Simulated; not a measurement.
# The crystal structure of CdS

CdS, triclinic, space group P1̄ (No. 2), a = 3.777 Å, b = 3.778 Å, c = 6.538 Å, α = 106.7°, β = 90.1° and γ = 120.0°. Cell and atoms were relaxed with LDA.

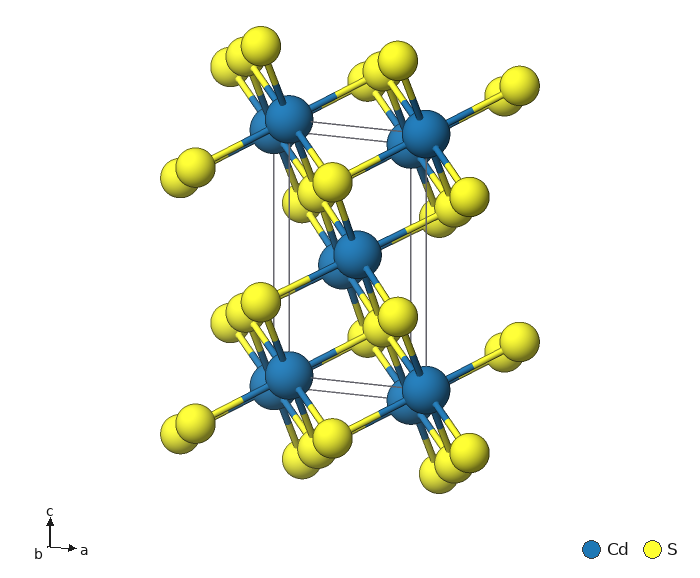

Thin lines mark the conventional cell. Atoms beyond the cell are drawn where they complete the neighbours of those inside.

Around each Cd lie six S, at the corners of an octahedron, 2.62–2.72 Å away. The CdS₆ octahedra share edges and corners with one another. Each S is bound to six Cd. The bonds link all atoms into one three-dimensional net.

With 2 formula units in a cell of 76.2 Å³ the density is 6.29 g/cm³. This is not the usual form of CdS, which has the space group P6₃mc.

Run time: 4.6 min on 4 threads of Arm Neoverse V2, shared host (cell relaxation, LDA, CdS, 4 atoms, k-mesh 15×15×15, cutoff 420 eV).
